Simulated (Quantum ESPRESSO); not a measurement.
# The band structure of BaAlGeH

BaAlGeH in the trigonal space group P3m1, a = 4.345 Å and c = 5.216 Å. The plot shows bands calculated in Quantum ESPRESSO with the PBEsol functional and spin–orbit coupling (a plane-wave cutoff of 952 eV). Dots are the computed points. Zero is the top of the valence band.

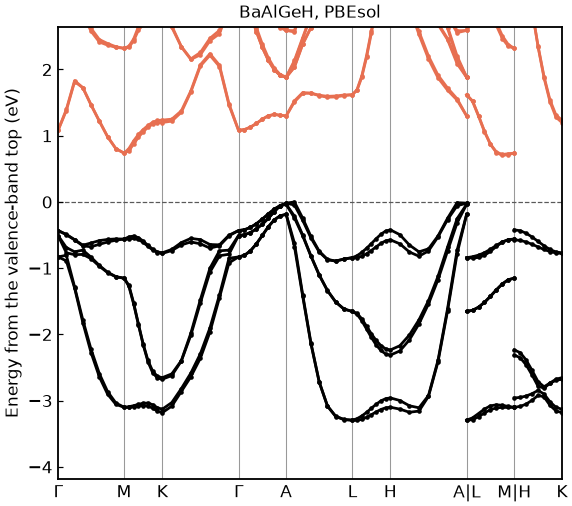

On the lines shown, the highest filled state is between A and L (about 12 % of the way from A), the lowest empty one between M and L (about 25 % of the way from M). That makes an indirect gap of 0.70 eV. Vertical transitions start at 1.29 eV, between M and L (about 13 % of the way from M). Another maximum, between A and H (about 12 % of the way from A), lies only 11 meV lower. Gaps from PBEsol tend to fall short of measured ones, often by a third or more.

| point | highest filled (eV) | lowest empty (eV) | difference (eV) |
| --- | --- | --- | --- |
| Γ | −0.43 | 1.08 | 1.51 |
| M | −0.56 | 0.74 | 1.30 |
| K | −0.77 | 1.20 | 1.97 |
| A | −0.02 | 1.30 | 1.32 |
| L | −0.84 | 1.62 | 2.46 |
| H | −0.42 | 3.09 | 3.51 |

Some of these levels lie outside the frame of the plot.

Measured cost of this study's runs, whether or not they are used above (Quantum ESPRESSO's pw.x, PBEsol, spin-orbit, BaAlGeH, 4 atoms, cutoff 70 Ry), all on 4 MPI ranks of Arm Neoverse V1, shared host:

| run | k-mesh | wall time |
| --- | --- | --- |
| SCF | 6×6×4 | 65 s |
| bands at fixed density | – | 68 s |

Each time is that of one step. Some steps read the files of earlier runs, which need not all be listed here.

[This study's Quantum ESPRESSO runs used version 7.5.]
